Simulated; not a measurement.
# TiO₂: from ε₂ to the dielectric constant ε∞

Rutile (TiO₂), space group P4₂/mnm (No. 136); a = 4.592 Å and c = 2.957 Å. The run used LDA, for independent particles, on a mesh of 6 × 6 × 8 k-points, with Gaussian lines of 0.17 eV full width. The field points across the optic axis.

By the Kramers–Kronig relation, ε₂ at all energies fixes ε₁ at zero, which with the ions held still is ε∞.

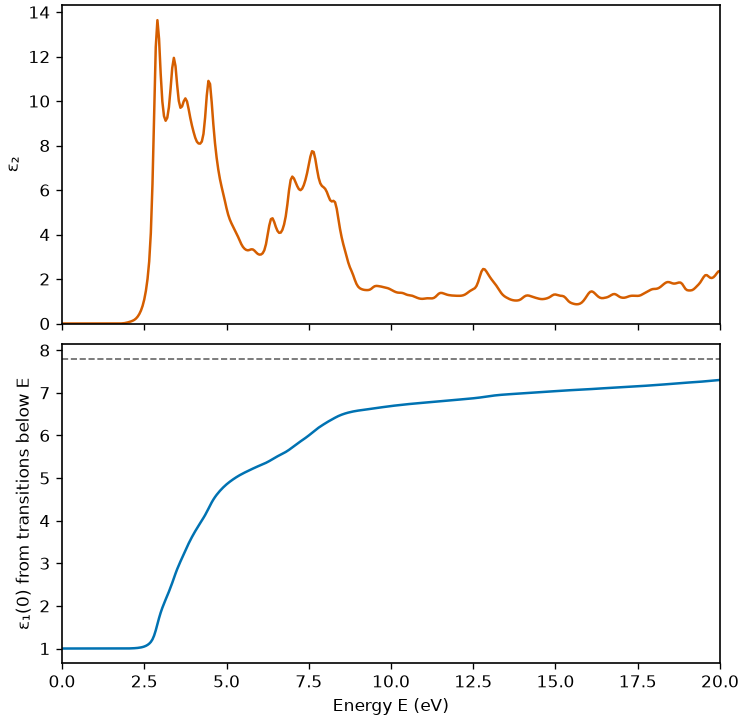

The lower curve adds up the transitions by ε₁(0) = 1 + (2/π) ∫ ε₂(E)/E dE, from zero to the energy on the axis. The dashed line marks where the run's own curve of ε₁ starts, 7.79. Half of what exceeds 1 is reached at 4.5 eV; transitions above 8 eV add 1.51. The integral ends at 7.30, so a small part comes from transitions beyond the plot. Weighted with E instead of 1/E, the same integral counts electrons: up to 20 eV it comes to 6.4 electrons for each TiO₂.

Without local fields ε∞ as a rule comes out larger than with them. Excitons are missing, so measured absorption is stronger near its onset. LDA as a rule gives too small a gap, and with it too large a dielectric constant.

Unless a measurement is named, the values are calculated.

Cost of the run (SCF and optical response, LDA, TiO2, 6 atoms, k-mesh 5×5×8, cutoff 420 eV, dense mesh 6×6×8): 20 s of wall time on 4 threads of Arm Neoverse V1, shared host.
